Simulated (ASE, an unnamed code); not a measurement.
## ThTi2O6 (C2/m) (108 atoms): support functions against a reference

Aim: test how closely localised support functions follow the reference on ThTi2O6 (C2/m) (108 atoms), and at what cost. A setting counts as converged where the r.m.s. difference of forces stays under 1 % of the r.m.s. force.

Method: Kohn-Sham DFT, PBE, PAW (set soft_2), plane waves, in the unnamed code.

### 1. The structure

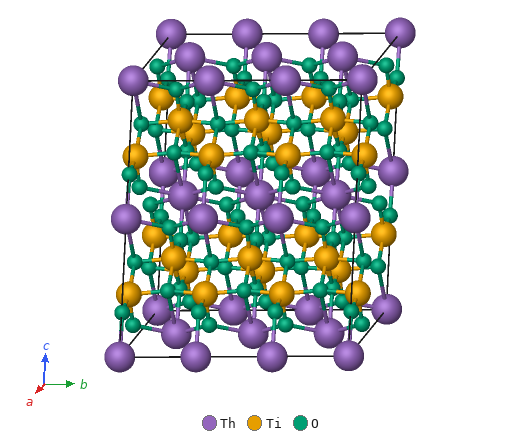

The starting structure, seen slightly off an axis (thorium purple, titanium orange, oxygen teal). Some periodic images of atoms are drawn too.

The cell holds 108 atoms: 12 Th, 24 Ti and 72 O. Cell: a = 9.822 Å, b = 11.472 Å, c = 14.072 Å, α = 90.0°, β = 118.8°, γ = 90.0°. It derives from ThTi2O6 (C2/m), repeated 1×3×2. ThTi2O6, space group C2/m, structure from the Crystallography Open Database, 1 x 3 x 2 conventional cells; every coordinate displaced by a Gaussian of 0.01 Å.

What the set-up can't give: Sampling is at Γ alone, for a cell whose shortest periodic width is 9 Å. The levels lack spin–orbit coupling, which is large for the heavy elements here.

### 2. Plane-wave single point

The first run fixes the reference, at a cutoff of 420 eV.

The input, input.yaml:

```yaml
crystal:
  lattice:
    - [9.822, 0.0, 0.0]
    - [0.0, 11.472, 0.0]
    - [-6.78784, 0.0, 12.32665]
  atoms:
    - { symbol: Th, position: [0.00075, 0.0016, 0.00114] }
    - { symbol: Th, position: [0.5009, 0.16598, 0.00014] }
    - { symbol: Ti, position: [0.82186, 0.00015, 0.19713] }
    - { symbol: Ti, position: [0.17916, 0.0006, 0.30269] }
    - { symbol: Ti, position: [0.32155, 0.16671, 0.19674] }
    - { symbol: Ti, position: [0.67977, 0.16711, 0.30341] }
    - { symbol: O, position: [0.79654, 0.16583, 0.20566] }
    - { symbol: O, position: [0.20117, 0.16665, 0.29446] }
    - { symbol: O, position: [0.29731, 0.00086, 0.20648] }
    - { symbol: O, position: [0.70137, 0.00015, 0.29442] }
    - { symbol: O, position: [0.97457, 0.99897, 0.15734] }
    - { symbol: O, position: [0.02558, 0.99937, 0.34436] }
    - { symbol: O, position: [0.475, 0.16717, 0.15758] }
    - { symbol: O, position: [0.52568, 0.16679, 0.3431] }
    - { symbol: O, position: [0.6604, 0.99963, 0.05901] }
    - { symbol: O, position: [0.33948, 0.00026, 0.44146] }
    - { symbol: O, position: [0.16028, 0.16647, 0.05954] }
    - { symbol: O, position: [0.83893, 0.16603, 0.44157] }
    - { symbol: Th, position: [1.0e-05, 0.00026, 0.50022] }
    - { symbol: Th, position: [0.50252, 0.1672, 0.49983] }
    - { symbol: Ti, position: [0.82152, 0.99957, 0.69676] }
    - { symbol: Ti, position: [0.17841, 0.00035, 0.80134] }
    - { symbol: Ti, position: [0.32132, 0.16577, 0.69658] }
    - { symbol: Ti, position: [0.67596, 0.16615, 0.80204] }
    - { symbol: O, position: [0.79781, 0.16438, 0.70602] }
    - { symbol: O, position: [0.2013, 0.16617, 0.7941] }
    - { symbol: O, position: [0.29735, 6.0e-05, 0.70511] }
    - { symbol: O, position: [0.70036, 0.99941, 0.79374] }
    - { symbol: O, position: [0.976, 0.00169, 0.65729] }
    - { symbol: O, position: [0.02646, 0.00074, 0.84264] }
    - { symbol: O, position: [0.47308, 0.1677, 0.65685] }
    - { symbol: O, position: [0.52615, 0.16561, 0.84386] }
    - { symbol: O, position: [0.6601, 0.99872, 0.55842] }
    - { symbol: O, position: [0.33945, 0.00044, 0.94102] }
    - { symbol: O, position: [0.15943, 0.16642, 0.55855] }
    - { symbol: O, position: [0.84134, 0.16578, 0.94117] }
    - { symbol: Th, position: [0.00201, 0.33406, 0.00025] }
    - { symbol: Th, position: [0.49916, 0.50147, 0.99952] }
    - { symbol: Ti, position: [0.82072, 0.33281, 0.19744] }
    - { symbol: Ti, position: [0.17731, 0.33281, 0.30302] }
    - { symbol: Ti, position: [0.32177, 0.50019, 0.19737] }
    - { symbol: Ti, position: [0.6792, 0.50067, 0.30345] }
    - { symbol: O, position: [0.79747, 0.49963, 0.20571] }
    - { symbol: O, position: [0.20316, 0.49978, 0.29483] }
    - { symbol: O, position: [0.29675, 0.33267, 0.20596] }
    - { symbol: O, position: [0.70168, 0.33454, 0.29426] }
    - { symbol: O, position: [0.97168, 0.33252, 0.15657] }
    - { symbol: O, position: [0.02488, 0.33422, 0.34271] }
    - { symbol: O, position: [0.47394, 0.49934, 0.15687] }
    - { symbol: O, position: [0.52691, 0.49905, 0.34394] }
    - { symbol: O, position: [0.65984, 0.33256, 0.05823] }
    - { symbol: O, position: [0.33923, 0.33347, 0.4399] }
    - { symbol: O, position: [0.15971, 0.49903, 0.05776] }
    - { symbol: O, position: [0.83948, 0.50244, 0.4416] }
    - { symbol: Th, position: [0.99958, 0.33431, 0.49906] }
    - { symbol: Th, position: [0.50071, 0.49927, 0.49987] }
    - { symbol: Ti, position: [0.82108, 0.33111, 0.69774] }
    - { symbol: Ti, position: [0.17698, 0.3322, 0.80273] }
    - { symbol: Ti, position: [0.32137, 0.50111, 0.69762] }
    - { symbol: Ti, position: [0.67821, 0.50014, 0.80226] }
    - { symbol: O, position: [0.79866, 0.49936, 0.7054] }
    - { symbol: O, position: [0.20109, 0.49866, 0.79415] }
    - { symbol: O, position: [0.29844, 0.33363, 0.7064] }
    - { symbol: O, position: [0.69897, 0.33311, 0.79301] }
    - { symbol: O, position: [0.97657, 0.33389, 0.65916] }
    - { symbol: O, position: [0.02765, 0.33439, 0.8438] }
    - { symbol: O, position: [0.47389, 0.50074, 0.65784] }
    - { symbol: O, position: [0.52599, 0.50151, 0.84293] }
    - { symbol: O, position: [0.66089, 0.33214, 0.5586] }
    - { symbol: O, position: [0.33839, 0.33393, 0.94165] }
    - { symbol: O, position: [0.1604, 0.50009, 0.5585] }
    - { symbol: O, position: [0.83875, 0.50111, 0.94062] }
    - { symbol: Th, position: [0.00013, 0.66692, 0.99865] }
    - { symbol: Th, position: [0.50019, 0.83278, 0.99971] }
    - { symbol: Ti, position: [0.82101, 0.66784, 0.19653] }
    - { symbol: Ti, position: [0.17794, 0.66572, 0.30176] }
    - { symbol: Ti, position: [0.32256, 0.83244, 0.19778] }
    - { symbol: Ti, position: [0.67673, 0.83383, 0.30083] }
    [... 24 atom lines left out ...]
    - { symbol: O, position: [0.47256, 0.83337, 0.6558] }
    - { symbol: O, position: [0.52556, 0.83186, 0.84267] }
    - { symbol: O, position: [0.65933, 0.66695, 0.55722] }
    - { symbol: O, position: [0.34332, 0.66507, 0.94291] }
    - { symbol: O, position: [0.15941, 0.83393, 0.55795] }
    - { symbol: O, position: [0.84003, 0.83258, 0.94216] }
kpoints:
  mp_grid: { grid: [1, 1, 1] }
hamiltonian:
  xc: pbe
scf:
  occupations: { method: fixed }
output:
  forces: true
  stress: true
  populations: true
  dos:
    method: { smearing: { sigma: 0.1 } }
    de: 0.1
    projected: { site_lists: { O: [O], Th: [Th], Ti: [Ti] } }
  eigenvalues: true
  write_density: true
  write_potential: true
  volumetric_format: npy
```

On the command line:

```bash
dft run input.yaml --threads 4 --pin off --max-ram 15872MiB --backend cpu --events-out ev --progress --plain --runs-dir out
```

Numbers of over 12 decimals in the logs are rounded to 6 here.

Log:

```text
Th: projections on atomic orbitals take those of the free atom [Xe 4f14 5d10] 5f0 6s2 6p6 6d2 7s2, of charge +0.00 (hamiltonian.pseudopotentials.projection_atoms); the dataset's partial waves leave at most 9.8e-5 of an orbital's norm unspanned inside its sphere
Engine: dft, aarch64-unknown-linux-gnu
Pseudopotentials: kind: paw
Pseudopotential: Th, paw, valence charge 12, recommended cutoff 420 eV (normal), Th.paw
Pseudopotential: Ti, paw, valence charge 12, recommended cutoff 420 eV (normal), Ti.paw
Pseudopotential: O, paw, valence charge 6, recommended cutoff 420 eV (normal), O.paw
[... 5 lines on functional and potentials left out ...]
Crystal: 108 atoms, lattice volume = 1388.942 Å³
Basis set: ecut = 420 eV, 27193 PW (Γ), exchange–correlation on 144×160×192 points (8 copies of the dense FFT grid, shifted against one another)
Bands: 540, of which v1, the nominal top of the filled ones, is band 432 counted from 1 (431 counted from 0)
Symmetry: 1 space group operations
Space group: P1 (ITA 1), of the structure as read, at distance tolerance 1.1e-4 Å
k-points: 1
[... 7 lines on functional and potentials left out ...]
Initial density: superposition of atomic densities (neutral atoms: chi_scale 0, normalization atom), corrected by the library's trained network
Initial wavefunctions: pseudopotential atomic-orbital guess
Functional: x = pbe(κ = 0.804, μ = 0.219515), c = pbe(β = 0.066725)
SCF iter   1: F=—  HF=-259828.815560 eV  |F-HF|=—  |Δ(HF+E_count)|=         —  Δρ=2.69e-3  dr2=4.08e-2  ethr=1.77e-3  ⟨swp⟩=3.0  Hψ=1756  notcnv=0  defer=101
preconditioner: auto → Resta (q_TF=auto, 2.521 Å⁻¹)  ε∞=6.2  [insulator: Δε(μ)=3.241 eV  Ē_g=11.071 eV  n_scr=362 (ndim 8)  ℏωp=25.4 eV  f_vac=0.076  ε∞_Penn≈6.2]
SCF iter   2: F=—  HF=-259828.847071 eV  |F-HF|=—  |Δ(HF+E_count)|=   3.15e-2  Δρ=1.41e-3  dr2=7.73e-3  ethr=4.73e-6  ⟨swp⟩=3.0  Hψ=1465  notcnv=0  defer=106
SCF iter   3: F=—  HF=-259828.859900 eV  |F-HF|=—  |Δ(HF+E_count)|=   1.28e-2  Δρ=6.59e-4  dr2=2.48e-3  ethr=8.95e-7  ⟨swp⟩=2.0  Hψ=657  notcnv=0  defer=106
SCF iter   4: F=—  HF=-259828.863771 eV  |F-HF|=—  |Δ(HF+E_count)|=   3.87e-3  Δρ=1.05e-4  dr2=1.40e-4  ethr=2.87e-7  ⟨swp⟩=2.0  Hψ=763  notcnv=0  defer=101
SCF iter   5: F=—  HF=-259828.863929 eV  |F-HF|=—  |Δ(HF+E_count)|=   1.59e-4  Δρ=6.67e-5  dr2=7.30e-5  ethr=1.62e-8  ⟨swp⟩=2.0  Hψ=870  notcnv=0  defer=101
SCF iter   6: F=—  HF=-259828.865926 eV  |F-HF|=—  |Δ(HF+E_count)|=   2.00e-3  Δρ=3.69e-5  dr2=1.94e-5  ethr=8.44e-9  ⟨swp⟩=2.0  Hψ=870  notcnv=0  defer=101
SCF iter   7: F=—  HF=-259828.865929 eV  |F-HF|=—  |Δ(HF+E_count)|=   3.30e-6  Δρ=1.05e-5  dr2=1.65e-6  ethr=2.25e-9  ⟨swp⟩=2.0  Hψ=655  notcnv=0  defer=101
SCF iter   8: F=—  HF=-259828.865931 eV  |F-HF|=—  |Δ(HF+E_count)|=   1.55e-6  Δρ=5.73e-6  dr2=5.15e-7  ethr=1.91e-10  ⟨swp⟩=2.0  Hψ=763  notcnv=0  defer=101
SCF iter   9: F=—  HF=-259828.865931 eV  |F-HF|=—  |Δ(HF+E_count)|=   1.81e-7  Δρ=3.32e-6  dr2=1.60e-7  ethr=5.96e-11  ⟨swp⟩=2.0  Hψ=763  notcnv=0  defer=101
SCF iter  10: F=-259828.865931 eV  HF=-259828.865931 eV  |F-HF|=5.62e-9  |Δ(HF+E_count)|=   1.45e-8  Δρ=9.90e-7  dr2=1.57e-8  ethr=1.16e-11  ⟨swp⟩=20.0  Hψ=4492  notcnv=0
SCF 1 converged in 10 iterations: F = -259828.865931 eV  dr2 = 1.57e-8
  greatest PAW one-centre occupation: 0.999 electrons in one spin orbital (limit 2), on the Ti atom at site 57 (counted from 0), in its partial waves of l = 0
SCF converged after 10 iterations
Free energy (F): -259828.865931 eV
Harris-Foulkes:  -259828.865931 eV  (|F-HF|=5.62e-9)
Internal energy: -259828.865931 eV  (E = F + TS)
E sigma→0 (E₀):  -259828.865931 eV
Fermi energy:    8.480798 eV
--- Per-component energies (eV) ---
  E_band       = -5183.339403
  E_kinetic    = 21960.879348
  E_local      = -59882.561850  (includes V_loc(G=0)·N_el)
  E_nonlocal   = 5418.141775
  E_hartree    = 23188.771705
  E_xc         = -12381.143885
  E_vxc        = -11915.289794  (∫ρ·V_xc dr)
  E_paw        = -181051.492690  (= ΣΔE_a)
  E_vpaw       = -7142.234594  (= ΣTr[D̂ρ^β])
  E_aug_tail   = 0.179600  (compensation charges beyond the density's cutoff)
  E_ewald      = -57081.639935
  E_smearing   = -0.000000  (= −TS)
  E_closure    = -0.000000  (closes the sum)
  Σ components = -259828.865931   (vs F -259828.865931, Δ=0.00e0)
--- Forces (eV/Å), atoms counted from 1 ---
  atom   1  Th     0.14494010    -0.27945499    -0.17792447
  atom   2  Th    -0.22349934     0.34705194     0.03793558
  atom   3  Ti     0.96061747     0.01343745     1.06404319
  atom   4  Ti    -1.11020501    -0.19244724    -0.46719076
  atom   5  Ti     1.04354882     0.06631846     1.10630126
  atom   6  Ti    -1.10566893    -0.08113231    -0.96981049
  atom   7  O     -1.21457716     0.06085546     0.25101474
  atom   8  O      1.23423867     0.09358623    -0.23481224
  atom   9  O     -1.21416278    -0.31546692     0.09020757
  atom  10  O      1.29254226    -0.00239932    -0.31499512
  atom  11  O      0.94940156     0.07971527    -1.08467770
  atom  12  O     -0.80515748     0.07296678     0.71474391
  atom  13  O      0.94899150    -0.01994945    -1.11028580
  atom  14  O     -0.93945819     0.02029898     1.09385786
[...]
atom 107  O     -0.81443803    -0.18651648    -0.82656949
  atom 108  O      0.89995114     0.12302902     1.31280604
  max |Σ_I F_I| component: 1.21e-5 eV/Å
--- Stress (GPa, compression-positive) ---
        1.726032       0.093952       2.471282
        0.093952       5.039284      -0.014984
        2.471282      -0.014984       6.807780
  P = ⅓ Tr σ = 4.5244 GPa (45.244 kbar)
--- Band table (eV) ---
  k-point 0: bands = ["-47.5154", "-47.4735", "-47.4668", "-47.4532", [... 524 levels ...], "13.8042", "13.8117", "13.8152", "13.8240", "13.8358", "13.8499", "13.8632", "13.8799", "13.8979", "13.9249", "13.9456", "13.9466"]
--- Löwdin populations: 108 sites ---
  site symbol       q [e]
     0     Th     10.8070
     1     Th     10.8127
     2     Ti     10.6818
[...]
107      O      6.5266
  spilling = 0.003117 (of n_electrons = 864.000000)
```

Run time: 49 s. Hardware: 4 threads of Arm Neoverse V1, shared host; peak memory 2.3 GiB; 3.2 min of CPU time.

The run gave:

| Item | Value |
| --- | --- |
| free energy | -259828.8659 eV |
| free energy per atom | -2405.8228 eV/atom |
| SCF cycles | 10 |
| pressure | 4.524 GPa |
| r.m.s. force component | 0.7695 eV/Å |
| longest force | 2.06 eV/Å |
| Fermi energy | 8.481 eV |
| gap (highest filled to lowest empty level) | 3.236 eV |
| spilling of the projection | 0.003117 |

Neighbours are counted within 2.64 Å (O-Ti), 3.18 Å (O-Th).

Length of the force by element and coordination:

| element | coordination | atoms | mean length of the force (eV/Å) | spread | least | most |
| --- | --- | --- | --- | --- | --- | --- |
| O | all | 72 | 1.45 | 0.220 | 0.917 | 2.06 |
| O | 3 | 48 | 1.52 | 0.238 | 0.917 | 2.06 |
| O | 4 | 24 | 1.32 | 0.079 | 1.19 | 1.49 |
| Th | all | 12 | 0.365 | 0.180 | 0.137 | 0.725 |
| Ti | all | 24 | 1.18 | 0.262 | 0.709 | 1.53 |

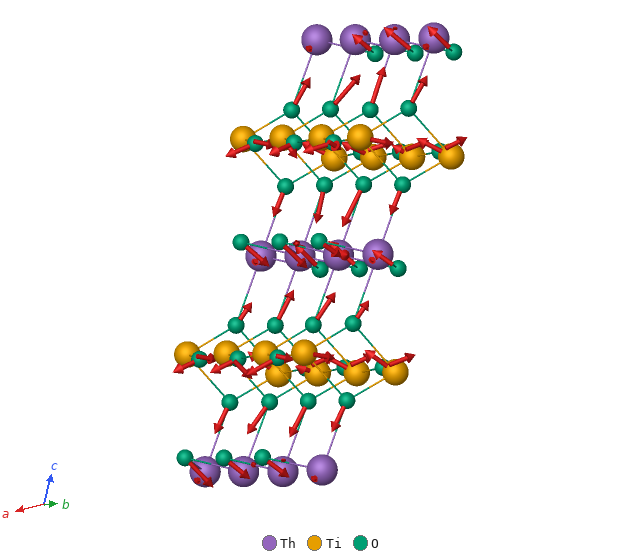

Forces as arrows; the longest in the cell is 2.06 eV/Å. Drawn is a slice 4 Å thick, seen at a slant to the bc plane.

Löwdin charges by element and coordination (they lack the spilled electrons, 0.025 e an atom on average):

| element | coordination | atoms | mean charge (e) | spread | least | most |
| --- | --- | --- | --- | --- | --- | --- |
| O | all | 72 | -0.600 | 0.0628 | -0.691 | -0.52 |
| O | 3 | 48 | -0.559 | 0.0288 | -0.596 | -0.52 |
| O | 4 | 24 | -0.682 | 0.0035 | -0.691 | -0.677 |
| Th | all | 12 | 1.19 | 0.0072 | 1.18 | 1.20 |
| Ti | all | 24 | 1.32 | 0.0022 | 1.31 | 1.32 |

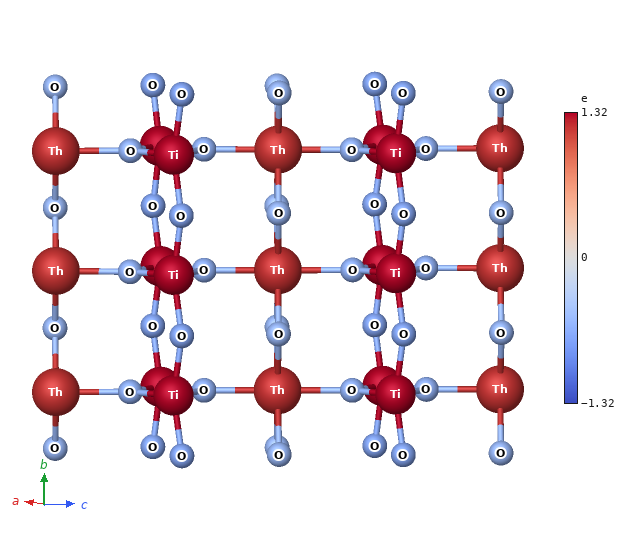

Atoms coloured by Löwdin charge. Drawn is a slice 4 Å thick, seen along the normal of the bc plane.

States in the cell by windows of 1 eV, zero at the Fermi level; the larger projections on atomic orbitals stand beside the total:

| from (eV) | to (eV) | total | O p | Ti d | Th p | O s |
| --- | --- | --- | --- | --- | --- | --- |
| -18 | -17 | 37.9 | 0.5 | 1.0 | 10.4 | 21.6 |
| -17 | -16 | 61.9 | 0.5 | 3.1 | 5.4 | 45.7 |
| -16 | -15 | 35.8 | 0.1 | 2.0 | 0.1 | 30.7 |
| -15 | -14 | 23.9 | 1.4 | 0.1 | 19.1 | 2.8 |
| -14 | -13 | 30.5 | 1.4 | 0.7 | 18.8 | 8.9 |
| -13 | -12 | 17.6 | 0.8 | 0.3 | 10.5 | 5.5 |
| -12 | -5 | 0.0 | 0.0 | 0.0 | 0.0 | 0.0 |
| -5 | -4 | 19.2 | 13.1 | 3.7 | 0.0 | 0.1 |
| -4 | -3 | 108.4 | 75.8 | 19.8 | 0.5 | 0.6 |
| -3 | -2 | 97.1 | 72.5 | 13.9 | 1.4 | 0.9 |
| -2 | -1 | 100.4 | 83.1 | 8.1 | 1.1 | 0.7 |
| -1 | 0 | 101.4 | 91.4 | 2.9 | 1.1 | 0.4 |
| 0 | 1 | 5.6 | 5.0 | 0.1 | 0.2 | 0.0 |
| 1 | 3 | 0.0 | 0.0 | 0.0 | 0.0 | 0.0 |
| 3 | 4 | 63.2 | 6.6 | 51.4 | 0.0 | 0.3 |
| 4 | 5 | 82.9 | 12.9 | 59.6 | 0.0 | 0.4 |

With fixed occupations the program's Fermi level is the highest filled level; weight inside the gap is the broadening of levels at its edges.

Between -26 and -18 eV lie 8 more states.

The stored curve holds about 648 of the 864 electrons; the rest, give or take the few that broadening carries across the Fermi level, lie in deeper levels below its range.

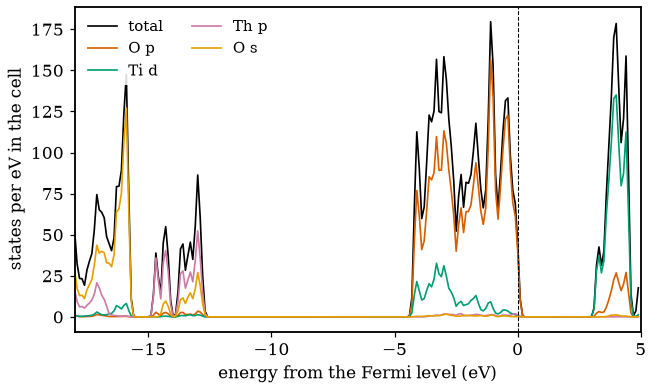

Total and projected density of states, with the broadening of the input.

The levels nearest the highest filled one (over half full), pooled over k-points and spins:

| level less the highest filled one (eV) | occupation |
| --- | --- |
| -0.142 | 2 |
| -0.120 | 2 |
| -0.0523 | 2 |
| -0.0372 | 2 |
| -0.0125 | 2 |
| 0 | 2 |
| 3.24 | 0 |
| 3.25 | 0 |
| 3.27 | 0 |
| 3.29 | 0 |
| 3.38 | 0 |
| 3.47 | 0 |

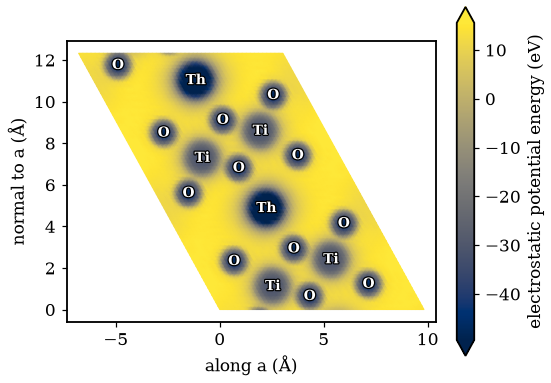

Electrostatic potential energy in the ac plane at fractional y = 0.000, with atoms of Th and Ti and O within 0.2 Å of it. With pseudopotentials it is smooth inside the atoms' cores, unlike the true potential. The map starts off the cell's origin, so that atoms lie inside it.

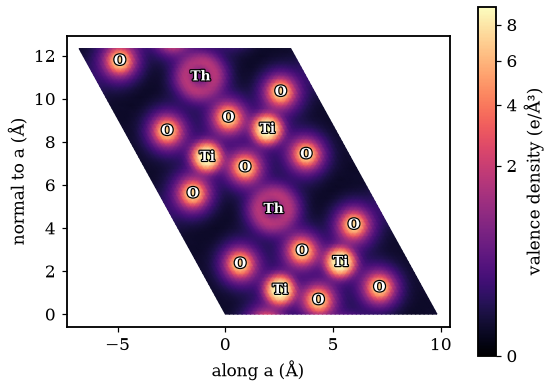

Valence density in the ac plane at fractional y = 0.000, with atoms of Th and Ti and O within 0.2 Å of it. It is the smooth field of the valence electrons, not physical close to the nuclei. The map starts off the cell's origin, so that atoms lie inside it. The colour scale is stretched toward low values.

Mean Löwdin charges: O -0.60, Th +1.19, Ti +1.32 e (they miss 0.31 % of the electrons, so they add up to more than the cell's charge). The largest share in the top eV of filled states is O p (91 % of the projected weight), and in the lowest eV of empty states Ti d (80 % of the projected weight).

(Part 1 of 2 ends here.)

[Logs are printed without paths, hosts, clocks, repeated set-up lines and the standing remarks that a program may print on its own settings, such as how far it seeks lower states.]

[Hosts, paths, dates, database ids (printed as entryN), source tags and the programs' standing remarks are cut or masked in the printed files.]
